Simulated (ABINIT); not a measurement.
## Excitons of PtSe2 (P-3m1): kernels and approximations

Aim: the absorption spectrum of PtSe2 (P-3m1) with electron-hole interaction, and what each part of the kernel does.

Method: PBE and many-body steps on it, plane waves, in ABINIT 10.8.3.

## (1) Starting point

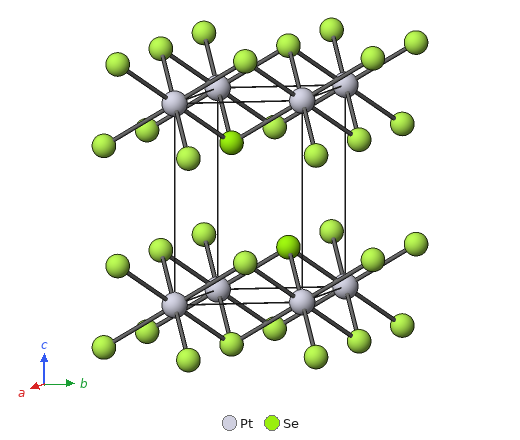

The cell as given, slightly off an axis (platinum light grey, selenium green). Some periodic images of atoms are drawn too.

The cell and positions are those that the Materials Project relaxed with its own functionals (PBE, PBE+U or r2SCAN), kept fixed. Spin-orbit coupling is left out unless a step names it.

## (2) Empty states on the mesh, 3×3×2 mesh, 184 bands

This step: ABINIT 10.8.3; DFT, PBE, plane waves, norm-conserving pseudopotentials.

The sums over transitions need many empty states on a uniform mesh; this step solves for them.

run.abi reads:

```
acell 3*1.0 Angstrom
rprim 
  3.717306547987 0.000000000003 0.000000000000
  -1.858653273996 3.219281904210 0.000000000000
  0.000000000000 0.000000000000 5.820074020000
ntypat 2
znucl 78 34
natom 3
typat 1 2 2
xred 
  0.000000000000 0.000000000000 0.000000000000
  0.666666666667 0.333333333333 0.774611840000
  0.333333333333 0.666666666667 0.225388160000
pp_dirpath "pseudos"
pseudos "Pt.upf, Se.upf"
ecut 48
ngkpt 3 3 2
nshiftk 1
shiftk 0 0 0
kptopt 1
chksymbreak 0
iscf -2
irdden 1
istwfk *1
nband 184
nbdbuf 16
tolwfr 1e-09
nstep 60
prtvol 0
indata_prefix "in"
outdata_prefix "out"
tmpdata_prefix "tmp"
```

Run with:

```bash
> OMP_NUM_THREADS=1 mpirun -n 6 abinit run.abi > log
```

Numbers of over 12 decimals in the logs are rounded to 6 here.

Output:

```text
.Version 10.8.3 of ABINIT. v10.8.2 released Aug 2026.

 Symmetries : space group P-3 m 1 (#164); Bravais hP (primitive hexag.)
[... echo of the input left out ...]
== DATASET  1 ==================================================================
-   mpi_nproc: 6, omp_nthreads: 1 (-1 if OMP is not activated)

--- !DatasetInfo
iteration_state: {dtset: 1, }
dimensions: {natom: 3, nkpt: 6, mband: 184, nsppol: 1, nspinor: 1, nspden: 1, mpw: 7482, }
cutoff_energies: {ecut:  48.0, pawecutdg:  -1.0, }
[...]
3.35878    3.35878    3.36584    3.36584    3.38961    3.38962    3.40195    3.40195
   3.44011    3.47733    3.49811    3.49811    3.51194    3.51224    3.57393    3.57904
 prteigrs : prtvol=0 or 1, do not print more k-points.

== END DATASET(S) ==============================================================
================================================================================

 -outvars: echo values of variables after computation  --------
            nband         184
             nkpt           6
          spgroup         164
 [... the other variables as echoed above ...]

 Calculation completed.
```

Elapsed: 70 s, on 6 MPI ranks of Intel Xeon 6975P-C (Granite Rapids), shared host; peak memory 0.71 GiB; 7 min of CPU time.

Numbers from this step:

```yaml
gap: 0.7429 eV
k_of_the_valence_top: 0, 0, 0
k_of_the_conduction_bottom: 0.3333, 0.3333, 0
least_direct_gap: 2.107 eV
k_points_computed: 6
lowest_point_of_the_top_converged_band_above_the_valence_top: 80.9141 eV
```

On this mesh the gap is 0.743 eV.

The density comes from a self-consistent run that is not shown.

## (3) Screening, 3×3×2 mesh, 168 bands, screening to 149.7 eV

The RPA dielectric matrix is built and inverted for each q.

This step: RPA screening on PBE, plane waves, norm-conserving pseudopotentials.

run.abi, as its differences from that of step 2:

```diff
@@ -21,10 +21,11 @@
 chksymbreak 0
-iscf -2
-irdden 1
 istwfk *1
-nband 184
-nbdbuf 16
-tolwfr 1e-09
-nstep 60
-prtvol 0
+occopt 1
+irdwfk 1
+optdriver 3
+nband 168
+ecuteps 5.5
+inclvkb 2
+awtr 1
+symchi 1
 indata_prefix "in"
```

Run with:

```bash
> OMP_NUM_THREADS=1 mpirun -n 8 abinit run.abi > log
```

Output:

```text
.Version 10.8.3 of ABINIT. v10.8.2 released Aug 2026.

 Symmetries : space group P-3 m 1 (#164); Bravais hP (primitive hexag.)
[... echo of the input left out ...]
== DATASET  1 ==================================================================
-   mpi_nproc: 8, omp_nthreads: 1 (-1 if OMP is not activated)

--- !DatasetInfo
iteration_state: {dtset: 1, }
dimensions: {natom: 3, nkpt: 6, mband: 168, nsppol: 1, nspinor: 1, nspden: 1, mpw: 7482, }
cutoff_energies: {ecut:  48.0, pawecutdg:  -1.0, }
[...]
--------------------------------------------------------------------------------
[... chi0 elements left out ...]
 For q-point:  0.000010 0.000020 0.000030
  dielectric constant =  10.8835
  dielectric constant without local fields =  13.5416

  Average fulfillment of the sum rule on Im[epsilon] for q-point    1 :     47.88  [%]
[... wings left out ...]
  q-point number  2        q = ( 0.333333, 0.000000, 0.000000) [r.l.u.]
--------------------------------------------------------------------------------
[... chi0 elements left out ...]
  Average fulfillment of the sum rule on Im[epsilon] for q-point    2 :     51.11  [%]

 [... 4 further q-points ...]
```

Run time: 52 s. Hardware: 8 MPI ranks; peak memory 2.2 GiB; 6.9 min of CPU time.

Numbers from this step:

| Item | Value |
| --- | --- |
| ε∞ with local fields, on this mesh, along the program's q direction | 10.88 |
| the same without local fields | 13.54 |
| plasma frequency | 36.15 eV |
| plane waves in the screening matrix | 299 |

Local fields lower ε∞ by 20 %. On a Γ-centred mesh this coarse the value itself is usually too large, while a short band sum pulls it down.

## (4) Self-energy, 3×3×2 mesh, 168 bands, screening to 149.7 eV

The self-energy is evaluated for the states that the input lists, and the levels follow from it, in one-shot runs by the linearised quasiparticle equation.

This step: G0W0 on PBE, plane waves, norm-conserving pseudopotentials.

run.abi, as its differences from that of step 3:

```diff
@@ -24,8 +24,19 @@
 irdwfk 1
-optdriver 3
+optdriver 4
 nband 168
+gwcalctyp 0
+ecutsigx 48
+symsigma 1
+nkptgw 3
+kptgw 
+  0.0000000000 0.0000000000 0.0000000000
+  0.3333333333 0.3333333333 0.0000000000
+  0.3333333333 0.0000000000 0.5000000000
+bdgw 
+  31 35
+  32 35
+  32 35
 ecuteps 5.5
-inclvkb 2
-awtr 1
-symchi 1
+irdscr 1
+ppmodel 1
 indata_prefix "in"
```

Output:

```text
.Version 10.8.3 of ABINIT. v10.8.2 released Aug 2026.

 Symmetries : space group P-3 m 1 (#164); Bravais hP (primitive hexag.)
[... echo of the input left out ...]
== DATASET  1 ==================================================================
-   mpi_nproc: 8, omp_nthreads: 1 (-1 if OMP is not activated)

--- !DatasetInfo
iteration_state: {dtset: 1, }
dimensions: {natom: 3, nkpt: 6, mband: 168, nsppol: 1, nspinor: 1, nspden: 1, mpw: 7482, }
cutoff_energies: {ecut:  48.0, pawecutdg:  -1.0, }
[...]
Band     E0 <VxcDFT>   SigX SigC(E0)      Z dSigC/dE  Sig(E)    E-E0       E
[...]
34   8.111 -17.172 -13.687  -2.713   0.801  -0.248 -16.553   0.619   8.730
       35   8.791 -17.047 -13.315  -2.874   0.799  -0.251 -16.361   0.686   9.477

== END DATASET(S) ==============================================================
================================================================================

 -outvars: echo values of variables after computation  --------
           etotal      0.0000000000E+00
            nband         168
             nkpt           6
          spgroup         164
 [... the other variables as echoed above ...]

 Calculation completed.
```

Run time: 18 s. Hardware: 8 MPI ranks; peak memory 1.8 GiB.

This step gave:

```
G0W0 gap on the points computed              : 1.546 eV
starting gap on the mesh                     : 0.7429 eV
k of the valence top                         : 0, 0, 0
k of the conduction bottom                   : 0.3333, 0.3333, 0
least direct G0W0 gap on the computed points : 2.765 eV
```

The gap on the mesh goes from 0.74 eV to 1.55 eV, a correction of +0.80 eV.

The gap opens by 0.803 eV; the next steps shift the empty bands rigidly by 0.803 eV. The least direct G0W0 gap is 2.765 eV, so this shift leaves the direct transitions +0.15 eV off.

## (5) Excitons

Light makes an electron and a hole together. The Bethe-Salpeter equation adds their screened attraction and their exchange, in a window of bands around the gap.

This step: Bethe-Salpeter equation on PBE with a scissors shift, plane waves, norm-conserving pseudopotentials.

run.abi, as its differences from that of step 4:

```diff
@@ -24,19 +24,17 @@
 irdwfk 1
-optdriver 4
-nband 168
-gwcalctyp 0
-ecutsigx 48
-symsigma 1
-nkptgw 3
-kptgw 
-  0.0000000000 0.0000000000 0.0000000000
-  0.3333333333 0.3333333333 0.0000000000
-  0.3333333333 0.0000000000 0.5000000000
-bdgw 
-  31 35
-  32 35
-  32 35
-ecuteps 5.5
+optdriver 99
+bs_calctype 1
+mbpt_sciss 0.803 eV
+bs_loband 28
+nband 37
+bs_exchange_term 1
+bs_coulomb_term 11
+bs_coupling 0
+bs_algorithm 1
+bs_freq_mesh 0 9 0.05 eV
+zcut 0.15 eV
+ecuteps 4
+ecutwfn 24
+inclvkb 2
 irdscr 1
-ppmodel 1
 indata_prefix "in"
```

Output:

```text
.Version 10.8.3 of ABINIT. v10.8.2 released Aug 2026.

 Symmetries : space group P-3 m 1 (#164); Bravais hP (primitive hexag.)
[... echo of the input left out ...]
== DATASET  1 ==================================================================
-   mpi_nproc: 8, omp_nthreads: 1 (-1 if OMP is not activated)

--- !DatasetInfo
iteration_state: {dtset: 1, }
dimensions: {natom: 3, nkpt: 6, mband: 37, nsppol: 1, nspinor: 1, nspden: 1, mpw: 2659, }
cutoff_energies: {ecut:  24.0, pawecutdg:  -1.0, }
electrons: {nelect:   6.60000000E+01, charge:   0.00000000E+00, occopt:   1.00000000E+00, tsmear:   1.00000000E-02, }

 Exciton: Calculation of dielectric properties by solving the Bethe-Salpeter equation
 in frequency domain and reciprocal space on a transitions basis set.
 Based on a program developed by L. Reining, V. Olevano, F. Sottile,
 S. Albrecht, and G. Onida. Incorporated in ABINIT by M. Giantomassi.

.Using double precision arithmetic ; gwpc =  8

[... cell and pseudopotentials left out ...]
--------------------------------------------------------------------------------

 ==== K-mesh for the wavefunctions ====
 Number of points in the irreducible wedge :     6
[... list of points left out ...]
 Together with 12 symmetry operations and time-reversal symmetry
 yields    18 points in the full Brillouin Zone.

 ==== Q-mesh for the screening function ====
 Number of points in the irreducible wedge :     6
[... list of points left out ...]
 Together with 12 symmetry operations and time-reversal symmetry
 yields    18 points in the full Brillouin Zone.

 vcoul_init : cutoff-mode = AUXILIARY_FUNCTION
 q-points for optical limit:   1
     1)      0.000010    0.000020    0.000030
 setmesh: FFT mesh size selected  =    20x   20x   36
          total number of points  =        14400

 ==== Fundamental parameters for the solution of the Bethe-Salpeter equation: ====
 Algorithm: Direct diagonalization.
 Dimension of the v, W matrices,  npweps  = 183
 Cutoff for the wavefunctions,    npwwfn  = 2659
 Number of k-points in the IBZ,   nkibz   = 6
 Highest empty band included,     nband   = 37
 === Spin UP ===
 Number of resonant transitions          432
 Lowest occupied state                   28
 Highest occupied state                  33
 Lowest unoccupied state                 34
 Highest unoccupied state                37
 Minimum frequency [eV]           Emin    =   0.00
 Maximum frequency [eV]           Emax    =   9.00
 Frequency step [eV]              dE      =   0.05
 Lorentzian broadening [eV]       eta     =   0.15
 RPA L0 with KS energies and KS wavefunctions
 Scissors operator energy [eV] =          0.80
 Local fields effects (v term) included
 Excitonic effects (W term) included
 Full W_GG' included
 W is read from an external SCR file
 Resonant-only calculation (Hermitian case)

 Calculating epsilon_Macro(q-->0,w), along the following directions:
 q = (  0.968229  0.000000  0.000000) [r.l.u.]
 q = (  0.000000  0.968229  0.000000) [r.l.u.]
 q = (  0.000000  0.000000  1.750441) [r.l.u.]
 q = (  1.118014 -0.559007  0.000000) [r.l.u.]
 q = (  0.000000  0.968229  0.000000) [r.l.u.]
 q = (  0.000000  0.000000  1.750441) [r.l.u.]
 Number of electrons calculated from density =   65.5431; Expected =   66.0000
 average of density, n =  0.139449
 r_s =    1.1963
 omega_plasma =   36.0216 [eV]

. Writing resonant excitonic Hamiltonian on file out_BSR; file size=   0.00 [Gb].
 Direct diagonalization of the resonant excitonic Hamiltonian, Matrix size= 432
. Using LAPACK sequential version.
 Excitonic eigenvalues in eV up to n=   32
   2.50139   2.51266   2.51485   2.58171   2.58499   2.60683   2.60780   2.60929
   2.61237   2.62440   2.63016   2.63549   2.63984   2.70087   2.75416   2.75507
   2.92571   2.95012   2.95526   2.96255   2.96447   2.98725   3.19449   3.24410
   3.25050   3.26561   3.27119   3.28057   3.28381   3.28777   3.28798   3.29530

 First excitonic eigenvalue=    2.50 [eV]
 Last  excitonic eigenvalue=   12.88 [eV]

 GW  direct gap       2.91  0.00 [eV]
 EXC direct gap       2.50  0.00 [eV]
 EXC binding energy   0.41  0.00 [eV]

 Excitonic eigenvalues up to the GW energy gap [eV]
  1 (  2.50  0.00)
  2 (  2.51  0.00)
  3 (  2.51  0.00)
  4 (  2.58  0.00)
  5 (  2.58  0.00)
  6 (  2.61  0.00)
[...]
14 (  2.70  0.00)
 15 (  2.75  0.00)
 16 (  2.76  0.00)

 Macroscopic dielectric function:
 omega [eV] <KS_RPA_nlf>  <GW_RPA_nlf>  <BSE>
   0.0000  12.0351   0.0000   9.7569   0.0000   9.9465   0.0000
   0.0500  12.0384   0.0206   9.7584   0.0091   9.9484   0.0115
   0.1000  12.0486   0.0412   9.7630   0.0182   9.9541   0.0230
   0.1500  12.0655   0.0621   9.7705   0.0274   9.9636   0.0346
   0.2000  12.0894   0.0833   9.7811   0.0367   9.9769   0.0464
   0.2500  12.1202   0.1049   9.7948   0.0460   9.9942   0.0582
   0.3000  12.1582   0.1270   9.8115   0.0555  10.0154   0.0703
   0.3500  12.2036   0.1498   9.8315   0.0651  10.0406   0.0827
   0.4000  12.2566   0.1734   9.8546   0.0749  10.0699   0.0953
   0.4500  12.3174   0.1980   9.8810   0.0849  10.1035   0.1082

 Writing KS-RPA macroscopic dielectric function without local fields to file: out_RPA_NLF_MDF
 Writing GW-RPA macroscopic dielectric function without local fields to file: out_GW_NLF_MDF
 Writing EXC Macroscopic dielectric function to file: out_EXC_MDF

== END DATASET(S) ==============================================================
================================================================================

 -outvars: echo values of variables after computation  --------
           etotal      0.0000000000E+00
            nband          37
             nkpt           6
          spgroup         164
 [... the other variables as echoed above ...]

 Calculation completed.
```

Wall time 8.7 s (8 MPI ranks); peak memory 0.81 GiB.

This step gave:

- direct gap of the transition levels: 2.910 eV
- transitions in the window: 432
- first strong exciton (over a fiftieth of the strongest listed): 2.513 eV
- lowest state: 2.501 eV
- binding of the lowest state below the direct gap: 0.4087 eV
- Coulomb term of one mesh cell: 0.3485 eV

The binding is 1.2 times the screened Coulomb term of one mesh cell (0.35 eV), so it is not shown settled.

The lowest state lies at 2.501 eV, 0.409 eV under the direct gap.

Lines within 3 meV are set at the lowest of them, and the highest group, which the list may cut short, is left out; lines within 3 meV are set at the lowest of them, and the highest group, which the list may cut short, is left out. Lines of the exciton spectrum (strongest = 100):

```csv
position (eV),lines merged,"oscillator strength, relative"
2.501,1,0.1
2.513,2,1.8
2.582,1,48
2.585,1,30
2.607,3,100
2.612,1,12
2.624,1,3.1
2.630,1,0.5
2.635,1,1.2
2.640,1,4.2
```

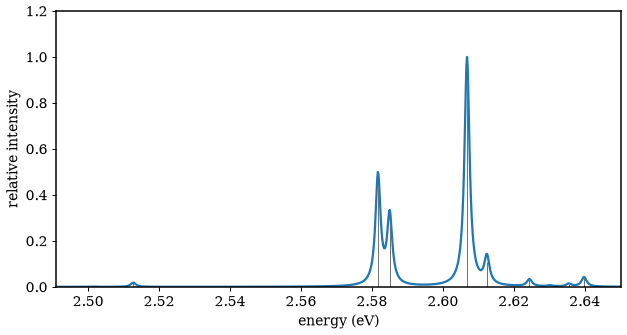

The exciton spectrum, broadened with Lorentzians of width 0.0017 eV; bars mark the lines.

The ε₂ has structure finer than the step of the table below, so its rows give means over 0.5 eV, whole bins alone (the curve runs from 0 to 9 eV). Peaks (eV: height): BSE 2.60: 22.5, 3.25: 19.4, 5.25: 9.46, 6.35: 9.69, 8.60: 4.38; no electron-hole interaction 2.95: 24.1, 3.60: 19.9, 4.00: 19.9, 5.60: 9.99, 7.05: 9.43; Kohn-Sham, no shift 2.15: 23.9, 2.80: 19.9, 3.20: 19.8, 4.80: 9.99, 6.25: 9.43.

Mean over the three Cartesian directions of q; broadening 0.15 eV; transition window only. Limits: finite bands, cutoff and mesh; no spin polarisation; d states lean on the start; no spin-orbit coupling; coarse k mesh; exciton not shown settled in the k mesh. Table of ε₂ by photon energy; means over each step:

```csv
photon energy (eV),BSE,no electron-hole interaction,"Kohn-Sham, no shift"
0.5,0.123,0.0963,0.229
1.0,0.299,0.223,0.623
1.5,0.661,0.442,1.98
2.0,2.02,0.991,14.5
2.5,14.2,4.19,14.6
3.0,16.3,17.3,17.2
3.5,14.3,16.2,13.3
4.0,8.59,17.0,5.19
4.5,3.73,9.05,5.47
5.0,6.22,4.39,7.40
5.5,5.95,7.48,6.94
6.0,5.85,6.59,8.42
6.5,7.37,7.28,6.71
7.0,4.05,8.54,3.52
7.5,2.11,5.24,2.43
8.0,1.85,2.97,2.06
8.5,3.49,1.83,1.57
```

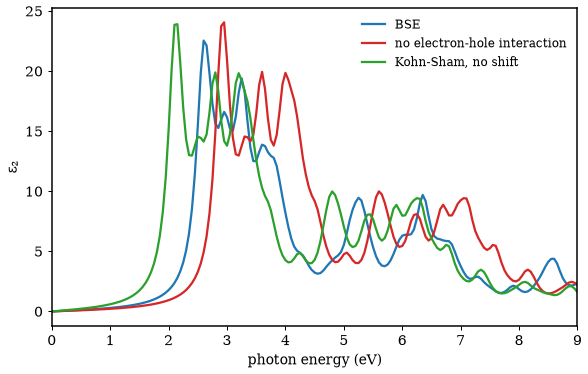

ε₂ against photon energy.

## (6) Triplet (no exchange term)

run.abi, as its differences from that of step 5:

```diff
@@ -27,5 +27,5 @@
 mbpt_sciss 0.803 eV
-bs_loband 28
-nband 37
-bs_exchange_term 1
+bs_loband 30
+nband 35
+bs_exchange_term 0
 bs_coulomb_term 11
@@ -33,3 +33,3 @@
 bs_algorithm 1
-bs_freq_mesh 0 9 0.05 eV
+bs_freq_mesh 0 7 0.05 eV
 zcut 0.15 eV
```

Output:

```text
.Version 10.8.3 of ABINIT. v10.8.2 released Aug 2026.

 Symmetries : space group P-3 m 1 (#164); Bravais hP (primitive hexag.)
[... echo of the input left out ...]
== DATASET  1 ==================================================================
-   mpi_nproc: 8, omp_nthreads: 1 (-1 if OMP is not activated)

--- !DatasetInfo
iteration_state: {dtset: 1, }
dimensions: {natom: 3, nkpt: 6, mband: 35, nsppol: 1, nspinor: 1, nspden: 1, mpw: 2659, }
cutoff_energies: {ecut:  24.0, pawecutdg:  -1.0, }
electrons: {nelect:   6.60000000E+01, charge:   0.00000000E+00, occopt:   1.00000000E+00, tsmear:   1.00000000E-02, }

 Exciton: Calculation of dielectric properties by solving the Bethe-Salpeter equation
 in frequency domain and reciprocal space on a transitions basis set.
 Based on a program developed by L. Reining, V. Olevano, F. Sottile,
 S. Albrecht, and G. Onida. Incorporated in ABINIT by M. Giantomassi.

.Using double precision arithmetic ; gwpc =  8

[... cell and pseudopotentials left out ...]
--------------------------------------------------------------------------------

 ==== K-mesh for the wavefunctions ====
 Number of points in the irreducible wedge :     6
[... list of points left out ...]
 Together with 12 symmetry operations and time-reversal symmetry
 yields    18 points in the full Brillouin Zone.

 ==== Q-mesh for the screening function ====
 Number of points in the irreducible wedge :     6
[... list of points left out ...]
 Together with 12 symmetry operations and time-reversal symmetry
 yields    18 points in the full Brillouin Zone.

 vcoul_init : cutoff-mode = AUXILIARY_FUNCTION
 q-points for optical limit:   1
     1)      0.000010    0.000020    0.000030
 setmesh: FFT mesh size selected  =    20x   20x   36
[...]
average of density, n =  0.139449
 r_s =    1.1963
 omega_plasma =   36.0216 [eV]

. Writing resonant excitonic Hamiltonian on file out_BSR; file size=   0.00 [Gb].
 Direct diagonalization of the resonant excitonic Hamiltonian, Matrix size= 144
. Using LAPACK sequential version.
 Excitonic eigenvalues in eV up to n=   32
   2.42101   2.47416   2.48115   2.49869   2.52324   2.56417   2.56918   2.58371
   2.58424   2.59382   2.60367   2.61011   2.61731   2.61819   2.71692   2.72067
   2.90306   2.91362   2.93218   2.93879   2.94938   2.97634   3.05935   3.10700
   3.11375   3.19354   3.22875   3.23171   3.23256   3.24217   3.25029   3.27184

 First excitonic eigenvalue=    2.42 [eV]
 Last  excitonic eigenvalue=    5.70 [eV]

 GW  direct gap       2.91  0.00 [eV]
 EXC direct gap       2.42  0.00 [eV]
 EXC binding energy   0.49  0.00 [eV]

 Excitonic eigenvalues up to the GW energy gap [eV]
  1 (  2.42  0.00)
  2 (  2.47  0.00)
  3 (  2.48  0.00)
[...]
16 (  2.72  0.00)
 17 (  2.90  0.00)

 Macroscopic dielectric function:
 omega [eV] <KS_RPA_nlf>  <GW_RPA_nlf>  <BSE>
   0.0000   9.4940   0.0000   7.5214   0.0000   9.0041   0.0000
   0.0500   9.4972   0.0194   7.5228   0.0083   9.0066   0.0152
   0.1000   9.5068   0.0389   7.5269   0.0167   9.0141   0.0304
[...]
0.4000   9.7031   0.1640   7.6109   0.0687   9.1675   0.1268
   0.4500   9.7606   0.1874   7.6351   0.0779   9.2120   0.1444

 Writing KS-RPA macroscopic dielectric function without local fields to file: out_RPA_NLF_MDF
 Writing GW-RPA macroscopic dielectric function without local fields to file: out_GW_NLF_MDF
 Writing EXC Macroscopic dielectric function to file: out_EXC_MDF

== END DATASET(S) ==============================================================
================================================================================

 -outvars: echo values of variables after computation  --------
           etotal      0.0000000000E+00
            nband          35
             nkpt           6
          spgroup         164
 [... the other variables as echoed above ...]

 Calculation completed.
```

Elapsed: 5.3 s, on 8 MPI ranks; peak memory 0.45 GiB; 39 s of CPU time.

The lowest triplet lies at 2.421 eV; without spin-orbit coupling triplets are dark, so no spectrum is read.

[end of part 1 of 3]

[Paths, hosts, dates, memory and timing lines, banners, echoed tables and standing remarks are left out of the program output.]

[Logs are printed without paths, hosts, clocks, repeated set-up lines and the standing remarks that a program may print on its own settings, such as how far it seeks lower states.]

[Runs of the session that timed out or met a known fault of the program may be left out.]

[Hosts, paths, dates, database ids (printed as entryN), source tags and the programs' standing remarks are cut or masked in the printed files.]

[G0W0 gaps are taken among the corrected bands and points alone; a level outside them can change the order at an edge.]

[Where the unnamed code stands beside ABINIT at settings called matched, ABINIT's density can come from a denser mesh and the files from another edition; pairs whose starting gaps differed by over 0.03 eV were left out, so agreement reads better than it is.]
